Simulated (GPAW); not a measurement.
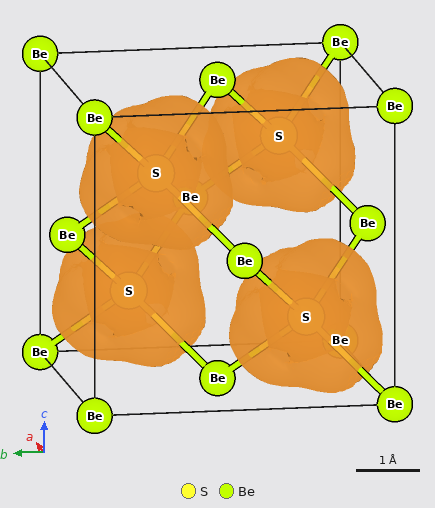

Figure 1: BeS. Isosurface of the electron localisation function at 0.75 (orange), seen at an oblique angle. Only the valence region is drawn (cores and ρ < 0.01 e/Å³ removed). Sticks mark near contacts.

Space group F-43m; computed pressure about 2 GPa in this cell.

Method: GPAW, Kohn-Sham DFT of a periodic cell, r2SCAN, GPAW PAW data sets (gpaw-data 1.2.1).

```
S Be
1.0
     4.85000    0.00000    0.00000
     0.00000    0.00000   -4.85000
     0.00000    4.85000    0.00000
S Be
4 4
Direct
  0.75000 0.75000 0.25000
  0.25000 0.75000 0.75000
  0.25000 0.25000 0.25000
  0.75000 0.25000 0.75000
  0.50000 0.50000 0.00000
  0.00000 0.50000 0.50000
  0.00000 0.00000 0.00000
  0.50000 0.00000 0.50000
```

Q: Identify the bonds, lone pairs and shells in this picture.

A: The surface consists of four regions wrapped around S (the valence shell of each), counted in one cell of 8 atoms. Any copies at cell faces, edges or corners count once. Along the contacts the grid gives the following. Be–S (2.10 Å): the ELF peaks at about 0.95 between the atoms; a shared but strongly polarised pair.

The GPAW run behind this (2 atoms in its input) needed 12 s (wall time) on one thread of Arm Neoverse V1. The host was shared with other jobs.
